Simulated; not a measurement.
CH8N2Si2: molecular dynamics (part 1 of 2)

- system: CH8N2Si2, SMILES [SiH3]N=CN[SiH3]
- method: RKS r2SCAN/def2-SVP

The geometry comes from this level: PBE0-D4/def2-TZVP. Figures and captions count atoms from 1; the log counts them from 0 in places.

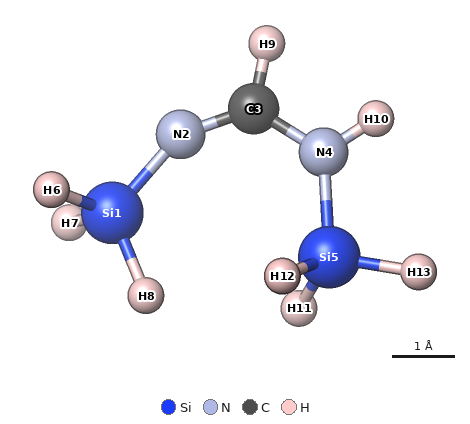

**Figure 1.** The starting structure (ball-and-stick view, seen at a tilt; atoms are numbered from 1 in the order of the input). Bond lengths as drawn: C–H 1.10 Å, C–N 1.26 to 1.37 Å, H–N 1.01 Å, H–Si 1.48 to 1.50 Å and N–Si 1.70 to 1.75 Å.

The input:
```yaml
crystal:
  periodic: [false, false, false]
  atoms:
    - {symbol: Si, position_ang: [-1.972627, 0.640833, -0.086638]}
    - {symbol: N, position_ang: [-0.517883, 1.256717, 0.531237]}
    - {symbol: C, position_ang: [0.716475, 1.126962, 0.724784]}
    - {symbol: N, position_ang: [1.526000, 0.083559, 0.365977]}
    - {symbol: Si, position_ang: [1.037081, -1.370859, -0.475911]}
    - {symbol: H, position_ang: [-2.942063, 0.542028, 1.035718]}
    - {symbol: H, position_ang: [-2.487345, 1.604844, -1.094145]}
    - {symbol: H, position_ang: [-1.926243, -0.701177, -0.746104]}
    - {symbol: H, position_ang: [1.271768, 1.921439, 1.243937]}
    - {symbol: H, position_ang: [2.493464, 0.196664, 0.626705]}
    - {symbol: H, position_ang: [0.483843, -1.051482, -1.812767]}
    - {symbol: H, position_ang: [0.043844, -2.135714, 0.313854]}
    - {symbol: H, position_ang: [2.294183, -2.148413, -0.611946]}
basis:
  gaussian: {orbitals: def2-SVP}
hamiltonian: {xc: {name: r2SCAN}}
md: {timestep: 0.5 fs, n_steps: 30, ensemble: nvt_langevin, temperature: 500, initial_velocities: maxwell_boltzmann, friction: 0.01, seed: 954}
```

Hardware: 4 threads of Intel Xeon, 15 GiB of memory available, shared host.

Launch command:
```bash
dft run in.yaml --threads 4 --pin off --events-out ev --progress --plain --max-ram 10444MiB
```

What the program printed:
```
Functional definition: r2SCAN
  name "r2SCAN"
  cite "Furness, Kaplan, Ning, Perdew & Sun, J. Phys. Chem. Lett. 11, 8208 (2020) doi:10.1021/acs.jpclett.0c02405"
  cite "Furness, Kaplan, Ning, Perdew & Sun, J. Phys. Chem. Lett. 11, 9248 (2020) doi:10.1021/acs.jpclett.0c03077"
  parent r2scan
  parameter k0 = 0.174
  parameter k1 = 0.065
  parameter a1 = 4.9479
  exchange = r2scan_x(k0 = k0, k1 = k1, a1 = a1)
  correlation = r2scan_c
1358 factors; their error is unknown
mean field evaluation 1: about -19883.3443 eV, gradient 6.0e1 eV
mean field evaluation 2: about -19858.0220 eV, gradient 1.1e2 eV
mean field evaluation 4: about -19890.6353 eV, gradient 1.5e1 eV
mean field evaluation 8: about -19891.1481 eV, gradient 2.0e-1 eV
mean field evaluation 16: about -19891.0486 eV, gradient 1.5e-4 eV
mean field -19891.04861479 eV, -730.9825539564 hartree, gradient 2.1e-5 eV, S^2 0.000000; 0 other end points of the search recorded, 0 dependent functions left out
the calculation of the forces begins
reference -19891.04862666 eV, -730.9825543929 hartree; 28, 28 occupied and 90, 90 virtual orbitals, 1358 factors
md step     0: t =     0.00 fs  T =   461.5 K  F+E_penalty+E_count = -19891.04861479 eV  E_kin = 0.775560 eV  (28 SCF iters)
these checks for a lower state are left out or cut short: starts, cluster_reference, orbital_swaps, neighbouring_geometries, increment
1358 factors; their error is unknown
mean field -19891.03740231 eV, -730.9821419054 hartree, gradient 1.8e-5 eV, S^2 0.000000; 0 other end points of the search recorded, 0 dependent functions left out
the calculation of the forces begins
reference -19891.03741417 eV, -730.9821423412 hartree; 28, 28 occupied and 90, 90 virtual orbitals, 1358 factors
md step     1: t =     0.50 fs  T =   463.5 K  F+E_penalty+E_count = -19891.03740231 eV  E_kin = 0.778901 eV  (31 SCF iters)
[... from here on the SCF iterations and repeated set-up lines of each step are left out, up to the last step ...]
md step     2: t =     1.00 fs  T =   462.3 K  F+E_penalty+E_count = -19891.00746432 eV  E_kin = 0.776808 eV  (32 SCF iters)
md step     3: t =     1.50 fs  T =   464.7 K  F+E_penalty+E_count = -19890.96191607 eV  E_kin = 0.780931 eV  (32 SCF iters)
md step     4: t =     2.00 fs  T =   427.7 K  F+E_penalty+E_count = -19890.90524056 eV  E_kin = 0.718728 eV  (32 SCF iters)
md step     5: t =     2.50 fs  T =   397.7 K  F+E_penalty+E_count = -19890.84245986 eV  E_kin = 0.668205 eV  (32 SCF iters)
md step     6: t =     3.00 fs  T =   378.2 K  F+E_penalty+E_count = -19890.77568295 eV  E_kin = 0.635587 eV  (32 SCF iters)
md step     7: t =     3.50 fs  T =   333.5 K  F+E_penalty+E_count = -19890.70890457 eV  E_kin = 0.560371 eV  (32 SCF iters)
md step     8: t =     4.00 fs  T =   292.5 K  F+E_penalty+E_count = -19890.65014313 eV  E_kin = 0.491540 eV  (32 SCF iters)
md step     9: t =     4.50 fs  T =   293.4 K  F+E_penalty+E_count = -19890.59934413 eV  E_kin = 0.493049 eV  (32 SCF iters)
md step    10: t =     5.00 fs  T =   252.9 K  F+E_penalty+E_count = -19890.55016052 eV  E_kin = 0.424976 eV  (32 SCF iters)
md step    11: t =     5.50 fs  T =   223.8 K  F+E_penalty+E_count = -19890.50596504 eV  E_kin = 0.376092 eV  (32 SCF iters)
md step    12: t =     6.00 fs  T =   215.0 K  F+E_penalty+E_count = -19890.46878386 eV  E_kin = 0.361309 eV  (32 SCF iters)
md step    13: t =     6.50 fs  T =   214.8 K  F+E_penalty+E_count = -19890.43502068 eV  E_kin = 0.360933 eV  (32 SCF iters)
md step    14: t =     7.00 fs  T =   197.7 K  F+E_penalty+E_count = -19890.40718533 eV  E_kin = 0.332295 eV  (32 SCF iters)
md step    15: t =     7.50 fs  T =   191.4 K  F+E_penalty+E_count = -19890.38786478 eV  E_kin = 0.321611 eV  (32 SCF iters)
md step    16: t =     8.00 fs  T =   195.1 K  F+E_penalty+E_count = -19890.37424896 eV  E_kin = 0.327761 eV  (32 SCF iters)
md step    17: t =     8.50 fs  T =   198.6 K  F+E_penalty+E_count = -19890.36358579 eV  E_kin = 0.333751 eV  (29 SCF iters)
md step    18: t =     9.00 fs  T =   187.7 K  F+E_penalty+E_count = -19890.35606902 eV  E_kin = 0.315427 eV  (32 SCF iters)
md step    19: t =     9.50 fs  T =   187.9 K  F+E_penalty+E_count = -19890.35406301 eV  E_kin = 0.315800 eV  (32 SCF iters)
md step    20: t =    10.00 fs  T =   184.7 K  F+E_penalty+E_count = -19890.35632209 eV  E_kin = 0.310371 eV  (32 SCF iters)
md step    21: t =    10.50 fs  T =   187.8 K  F+E_penalty+E_count = -19890.36206096 eV  E_kin = 0.315498 eV  (32 SCF iters)
md step    22: t =    11.00 fs  T =   224.3 K  F+E_penalty+E_count = -19890.37589377 eV  E_kin = 0.376867 eV  (32 SCF iters)
md step    23: t =    11.50 fs  T =   248.1 K  F+E_penalty+E_count = -19890.40122588 eV  E_kin = 0.416919 eV  (32 SCF iters)
md step    24: t =    12.00 fs  T =   275.7 K  F+E_penalty+E_count = -19890.43900986 eV  E_kin = 0.463325 eV  (32 SCF iters)
md step    25: t =    12.50 fs  T =   310.0 K  F+E_penalty+E_count = -19890.48270799 eV  E_kin = 0.520889 eV  (32 SCF iters)
md step    26: t =    13.00 fs  T =   335.9 K  F+E_penalty+E_count = -19890.52871370 eV  E_kin = 0.564422 eV  (32 SCF iters)
md step    27: t =    13.50 fs  T =   364.9 K  F+E_penalty+E_count = -19890.57864722 eV  E_kin = 0.613093 eV  (32 SCF iters)
md step    28: t =    14.00 fs  T =   383.5 K  F+E_penalty+E_count = -19890.63049352 eV  E_kin = 0.644391 eV  (32 SCF iters)
md step    29: t =    14.50 fs  T =   418.3 K  F+E_penalty+E_count = -19890.68069386 eV  E_kin = 0.702876 eV  (32 SCF iters)
these checks for a lower state are left out or cut short: starts, cluster_reference, orbital_swaps, neighbouring_geometries, increment
1358 factors; their error is unknown
mean field -19890.72359753 eV, -730.9706097925 hartree, gradient 2.0e-5 eV, S^2 0.000000; 0 other end points of the search recorded, 0 dependent functions left out
the calculation of the forces begins
reference -19890.72360941 eV, -730.9706102290 hartree; 28, 28 occupied and 90, 90 virtual orbitals, 1358 factors
1358 factors; their error is unknown
mean field evaluation 256: about -19890.8226 eV, gradient 2.7e-1 eV
mean field -19890.72359753 eV, -730.9706097925 hartree, gradient 2.3e-5 eV, S^2 0.000000; 1 other end points of the search recorded, 0 dependent functions left out
the calculation of the forces begins
reference -19890.72360941 eV, -730.9706102290 hartree; 28, 28 occupied and 90, 90 virtual orbitals, 1358 factors
md step    30: t =    15.00 fs  T =   475.6 K  F+E_penalty+E_count = -19890.72359753 eV  E_kin = 0.799159 eV  (30 SCF iters)
```

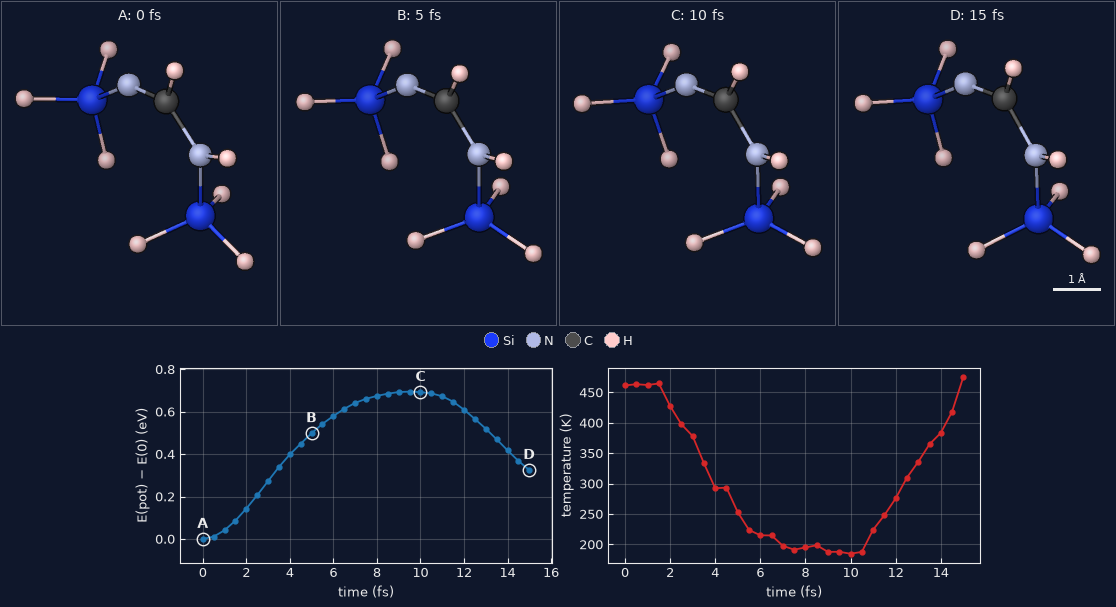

**Figure 2.** Frames of the molecular dynamics (ball-and-stick, seen at a tilt) above the curves, on which the letters mark them. The trajectory kept here has 31 frames over 15 fs. The temperature starts at 462 K, ranges from 185 to 476 K and averages 273 K over the second half. The potential energy ends 0.325 eV above its first value. After an unweighted best fit of the last frame on the first, the root-mean-square displacement is 0.11 Å, and H10 has moved furthest (0.17 Å).

```
Total energy: -19890.72360941 eV, -730.9706102290 hartree
Atom 0 at    -1.991400     0.649295    -0.136074 Å, force     1.938579     0.603830     0.599739 eV/Å
Atom 1 at    -0.498385     1.286316     0.551182 Å, force    -3.082418     0.354594    -1.026629 eV/Å
Atom 2 at     0.725389     1.191289     0.714768 Å, force     0.463970    -2.457925    -0.468437 eV/Å
Atom 3 at     1.497814     0.075278     0.387623 Å, force     1.154354     0.706995     0.906394 eV/Å
Atom 4 at     1.096826    -1.423806    -0.479549 Å, force     0.221092     0.991487     0.165034 eV/Å
Atom 5 at    -2.814417     0.462112     1.055178 Å, force    -0.722660     0.083375     0.254144 eV/Å
Atom 6 at    -2.408917     1.625418    -1.165233 Å, force    -0.372929     0.197656     0.005201 eV/Å
Atom 7 at    -1.919343    -0.651554    -0.821782 Å, force    -0.022443    -0.546685    -0.274587 eV/Å
Atom 8 at     1.256935     1.970090     1.213436 Å, force     1.064006     1.027743     0.628297 eV/Å
Atom 9 at     2.434664     0.167359     0.817126 Å, force    -0.433103    -0.315995    -0.513732 eV/Å
Atom 10 at     0.579107    -0.972192    -1.784397 Å, force    -0.252109    -0.203019    -0.318243 eV/Å
Atom 11 at     0.077561    -2.262862     0.239803 Å, force     0.343004    -0.059239    -0.125126 eV/Å
Atom 12 at     2.477045    -1.968004    -0.689134 Å, force    -0.299344    -0.382817     0.167945 eV/Å
Dipole moment:     0.455602    -0.231892     0.056780 e Å
```

Trajectory as extended XYZ (Å, eV, eV/Å), 31 frames, from step=0 to step=30:
```
13
Properties=species:S:1:pos:R:3:forces:R:3 step=0 time_fs=0.0 energy=-19891.04861 temperature=461.5
Si   -1.9726    0.6408   -0.0866   -0.2789  -0.0479  -0.0817
N    -0.5179    1.2567    0.5312   -0.3400   0.1254  -0.0081
C     0.7165    1.1270    0.7248    0.2899   0.0777   0.1005
N     1.5260    0.0836    0.3660    0.0615   0.0426   0.0345
Si    1.0371   -1.3709   -0.4759   -0.0663  -0.3079  -0.1701
H    -2.9421    0.5420    1.0357   -0.1251  -0.0130   0.0885
H    -2.4873    1.6048   -1.0941   -0.0847   0.0810  -0.0995
H    -1.9262   -0.7012   -0.7461   -0.0427  -0.1343  -0.0763
H     1.2718    1.9214    1.2439    0.2426   0.2771   0.1912
H     2.4935    0.1967    0.6267    0.3931   0.0445   0.1053
H     0.4838   -1.0515   -1.8128   -0.0524   0.0116  -0.1321
H     0.0438   -2.1357    0.3139   -0.0929  -0.0880   0.0630
H     2.2942   -2.1484   -0.6119    0.0961  -0.0689  -0.0151
13
Properties=species:S:1:pos:R:3:forces:R:3 step=1 time_fs=0.5 energy=-19891.03740 temperature=463.5
Si   -1.9755    0.6408   -0.0868   -0.1020  -0.0070  -0.3395
N    -0.5185    1.2562    0.5329   -0.0513   0.1661   0.0403
C     0.7212    1.1292    0.7252   -0.2061  -0.1287  -0.0880
N     1.5239    0.0849    0.3648   -0.2134  -0.1153  -0.0765
Si    1.0379   -1.3729   -0.4749    0.0211  -0.1751  -0.3444
H    -2.9258    0.5378    1.0420   -0.2467  -0.0160   0.1486
H    -2.4862    1.6095   -1.1102   -0.0385  -0.0564   0.0768
H    -1.9228   -0.7060   -0.7550   -0.0686  -0.0167  -0.0072
H     1.2850    1.9105    1.2385    0.2828   0.5218   0.3202
H     2.4829    0.1876    0.6300    0.7736   0.0979   0.2074
H     0.4791   -1.0344   -1.8125    0.0030  -0.0587  -0.0309
H     0.0356   -2.1258    0.3110   -0.0710  -0.1592   0.0812
H     2.3186   -2.1264   -0.6192   -0.0829  -0.0528   0.0122
13
Properties=species:S:1:pos:R:3:forces:R:3 step=2 time_fs=1.0 energy=-19891.00746 temperature=462.3
Si   -1.9783    0.6409   -0.0869    0.0686   0.0208  -0.5756
N    -0.5192    1.2556    0.5345    0.2241   0.2102   0.0859
C     0.7258    1.1314    0.7258   -0.6547  -0.2902  -0.2474
N     1.5218    0.0864    0.3636   -0.3938  -0.2617  -0.1635
Si    1.0386   -1.3751   -0.4738    0.1338  -0.0199  -0.5264
H    -2.9096    0.5330    1.0497   -0.3546  -0.0156   0.1914
H    -2.4843    1.6134   -1.1275   -0.0001  -0.1843   0.2497
H    -1.9188   -0.7111   -0.7631   -0.0963   0.0986   0.0608
H     1.2992    1.9013    1.2338    0.2956   0.7193   0.4210
H     2.4745    0.1791    0.6338    1.0522   0.1348   0.2856
H     0.4755   -1.0170   -1.8127    0.0560  -0.1320   0.0683
H     0.0281   -2.1156    0.3074   -0.0660  -0.2387   0.1099
H     2.3429   -2.1044   -0.6259   -0.2648  -0.0413   0.0404
13
Properties=species:S:1:pos:R:3:forces:R:3 step=3 time_fs=1.5 energy=-19890.96192 temperature=464.7
Si   -1.9810    0.6412   -0.0868    0.2384   0.0460  -0.8143
N    -0.5196    1.2554    0.5360    0.4790   0.2543   0.1293
C     0.7303    1.1338    0.7265   -1.0562  -0.4150  -0.3808
N     1.5196    0.0879    0.3623   -0.4342  -0.3927  -0.2112
Si    1.0392   -1.3777   -0.4727    0.2585   0.1597  -0.7051
H    -2.8933    0.5283    1.0578   -0.4588  -0.0159   0.2329
H    -2.4816    1.6182   -1.1451    0.0343  -0.3117   0.4226
H    -1.9147   -0.7166   -0.7711   -0.1252   0.2176   0.1310
H     1.3142    1.8932    1.2297    0.2863   0.8775   0.4980
H     2.4687    0.1711    0.6384    1.1879   0.1544   0.3258
H     0.4732   -0.9992   -1.8128    0.1043  -0.2078   0.1584
H     0.0209   -2.1048    0.3034   -0.0756  -0.3257   0.1463
H     2.3668   -2.0822   -0.6316   -0.4388  -0.0406   0.0673
13
Properties=species:S:1:pos:R:3:forces:R:3 step=4 time_fs=2.0 energy=-19890.90524 temperature=427.7
Si   -1.9836    0.6414   -0.0868    0.4174   0.0808  -1.0373
N    -0.5197    1.2555    0.5376    0.6832   0.2943   0.1636
C     0.7348    1.1361    0.7272   -1.4049  -0.4887  -0.4791
N     1.5168    0.0894    0.3612   -0.2871  -0.5243  -0.2133
Si    1.0401   -1.3804   -0.4718    0.3818   0.3555  -0.8785
H    -2.8777    0.5230    1.0652   -0.5570  -0.0165   0.2751
H    -2.4782    1.6238   -1.1618    0.0613  -0.4309   0.5854
H    -1.9107   -0.7214   -0.7796   -0.1525   0.3252   0.1964
H     1.3302    1.8862    1.2255    0.2546   0.9978   0.5518
H     2.4658    0.1639    0.6433    1.1510   0.1575   0.3156
H     0.4726   -0.9810   -1.8129    0.1458  -0.2861   0.2417
H     0.0148   -2.0939    0.2999   -0.0979  -0.4155   0.1850
H     2.3890   -2.0608   -0.6371   -0.5956  -0.0490   0.0935
13
Properties=species:S:1:pos:R:3:forces:R:3 step=5 time_fs=2.5 energy=-19890.84246 temperature=397.7
Si   -1.9860    0.6416   -0.0870    0.5949   0.1256  -1.2119
N    -0.5194    1.2555    0.5391    0.8570   0.3323   0.1912
C     0.7393    1.1381    0.7277   -1.7066  -0.4989  -0.5338
N     1.5139    0.0909    0.3602   -0.0372  -0.6606  -0.1888
Si    1.0411   -1.3833   -0.4709    0.4874   0.5484  -1.0222
H    -2.8631    0.5172    1.0725   -0.6396  -0.0175   0.3045
H    -2.4745    1.6288   -1.1771    0.0772  -0.5283   0.7256
H    -1.9058   -0.7241   -0.7882   -0.1801   0.4012   0.2480
H     1.3460    1.8809    1.2222    0.1944   1.0641   0.5720
H     2.4646    0.1573    0.6482    1.0220   0.1549   0.2774
H     0.4733   -0.9623   -1.8121    0.1773  -0.3630   0.3069
H     0.0094   -2.0847    0.2969   -0.1139  -0.4924   0.2139
H     2.4096   -2.0402   -0.6422   -0.7327  -0.0659   0.1171
13
Properties=species:S:1:pos:R:3:forces:R:3 step=6 time_fs=3.0 energy=-19890.77568 temperature=378.2
Si   -1.9886    0.6415   -0.0876    0.7805   0.1723  -1.3458
N    -0.5190    1.2554    0.5404    0.9981   0.3668   0.2111
C     0.7435    1.1399    0.7281   -1.9452  -0.4523  -0.5473
N     1.5112    0.0921    0.3596    0.2089  -0.7986  -0.1623
Si    1.0425   -1.3864   -0.4702    0.5727   0.7276  -1.1184
H    -2.8494    0.5126    1.0800   -0.7106  -0.0229   0.3231
H    -2.4706    1.6325   -1.1908    0.0817  -0.6023   0.8403
H    -1.8994   -0.7251   -0.7977   -0.2121   0.4572   0.2951
H     1.3617    1.8772    1.2201    0.1003   1.0724   0.5563
H     2.4634    0.1511    0.6539    0.8940   0.1529   0.2381
H     0.4746   -0.9440   -1.8095    0.1979  -0.4334   0.3449
H     0.0036   -2.0775    0.2942   -0.1106  -0.5502   0.2271
H     2.4291   -2.0200   -0.6468   -0.8556  -0.0895   0.1378
13
Properties=species:S:1:pos:R:3:forces:R:3 step=7 time_fs=3.5 energy=-19890.70890 temperature=333.5
Si   -1.9911    0.6413   -0.0884    0.9607   0.2025  -1.4216
N    -0.5182    1.2556    0.5415    1.0900   0.3943   0.2203
C     0.7472    1.1415    0.7285   -2.1106  -0.3761  -0.5348
N     1.5088    0.0933    0.3593    0.4789  -0.9395  -0.1272
Si    1.0441   -1.3894   -0.4697    0.6436   0.8888  -1.1793
H    -2.8368    0.5088    1.0885   -0.7576  -0.0298   0.3141
H    -2.4655    1.6348   -1.2018    0.0707  -0.6474   0.9220
H    -1.8923   -0.7252   -0.8083   -0.2458   0.5052   0.3441
H     1.3771    1.8744    1.2181   -0.0096   1.0534   0.5254
H     2.4630    0.1446    0.6605    0.7301   0.1532   0.1874
H     0.4763   -0.9268   -1.8057    0.2110  -0.4959   0.3642
H    -0.0021   -2.0719    0.2918   -0.0922  -0.5928   0.2281
H     2.4477   -2.0005   -0.6515   -0.9692  -0.1158   0.1571
13
Properties=species:S:1:pos:R:3:forces:R:3 step=8 time_fs=4.0 energy=-19890.65014 temperature=292.5
Si   -1.9932    0.6413   -0.0894    1.1147   0.2036  -1.4325
N    -0.5173    1.2559    0.5422    1.1537   0.4184   0.2260
C     0.7502    1.1428    0.7289   -2.1720  -0.2322  -0.4717
N     1.5065    0.0944    0.3589    0.8037  -1.0560  -0.0583
Si    1.0459   -1.3920   -0.4692    0.6878   1.0303  -1.2189
H    -2.8258    0.5048    1.0975   -0.7767  -0.0330   0.2733
H    -2.4588    1.6348   -1.2101    0.0438  -0.6593   0.9675
H    -1.8850   -0.7245   -0.8188   -0.2777   0.5422   0.3896
H     1.3922    1.8745    1.2176   -0.1688   0.9550   0.4470
H     2.4642    0.1379    0.6679    0.4967   0.1553   0.1140
H     0.4786   -0.9111   -1.8013    0.2161  -0.5496   0.3691
H    -0.0074   -2.0682    0.2894   -0.0643  -0.6228   0.2213
H     2.4641   -1.9808   -0.6560   -1.0569  -0.1519   0.1735
13
Properties=species:S:1:pos:R:3:forces:R:3 step=9 time_fs=4.5 energy=-19890.59934 temperature=293.4
Si   -1.9950    0.6415   -0.0907    1.2443   0.1753  -1.3672
N    -0.5165    1.2564    0.5427    1.2149   0.4426   0.2343
C     0.7528    1.1441    0.7296   -2.1589  -0.0213  -0.3687
N     1.5040    0.0952    0.3585    1.2108  -1.1485   0.0549
Si    1.0479   -1.3947   -0.4688    0.7127   1.1673  -1.2342
H    -2.8158    0.5007    1.1082   -0.7682  -0.0313   0.1937
H    -2.4505    1.6325   -1.2158    0.0006  -0.6393   0.9773
H    -1.8770   -0.7230   -0.8279   -0.3095   0.5662   0.4276
H     1.4074    1.8778    1.2186   -0.3802   0.7752   0.3212
H     2.4672    0.1315    0.6757    0.1750   0.1568   0.0093
H     0.4828   -0.8972   -1.7959    0.2058  -0.5918   0.3488
H    -0.0115   -2.0658    0.2868   -0.0415  -0.6503   0.2161
H     2.4773   -1.9613   -0.6605   -1.1058  -0.2011   0.1869
```

Timing: the run behind this (13 atoms in its input) needed 35 s (wall time) on 4 threads of Intel Xeon 6975P-C. The machine was shared, and the program was a development build.
